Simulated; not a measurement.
# How the lattice of NaF takes up heat

Villiaumite (NaF) in the cubic space group Fm3̄m; a = 4.629 Å. The phonons behind the curve were computed with PBEsol by density-functional perturbation theory on 4 × 4 × 4 wavevectors (a plane-wave cutoff of 420 eV and 8 × 8 × 8 k-points), at the computed lattice constants.

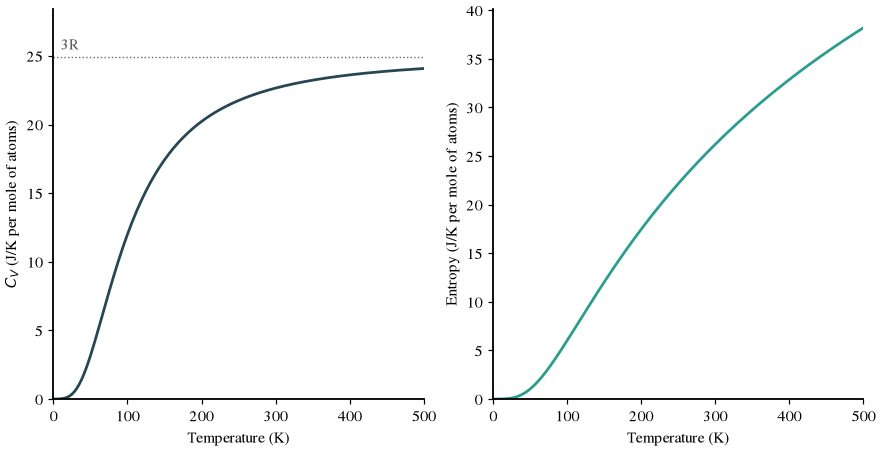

At 300 K the heat capacity is 22.7 J/K per mole of atoms, 91 % of the classical 3R = 24.9. It passes half of the classical value at 103 K. The highest phonon frequency is 400 cm⁻¹, which corresponds to 576 K: far below that temperature the stiffest modes are hardly excited. The vibrational entropy at 300 K is 26.2 J/K per mole of atoms. The calculation is harmonic and at constant volume, so a measured heat capacity at constant pressure lies somewhat higher at high temperature.

Cost of the run (DFPT phonons, PBEsol, NaF, 2 atoms, k-mesh 8×8×8, cutoff 420 eV, q-mesh 4×4×4): 33 s of wall time on 4 threads of Arm Neoverse V1, shared host.
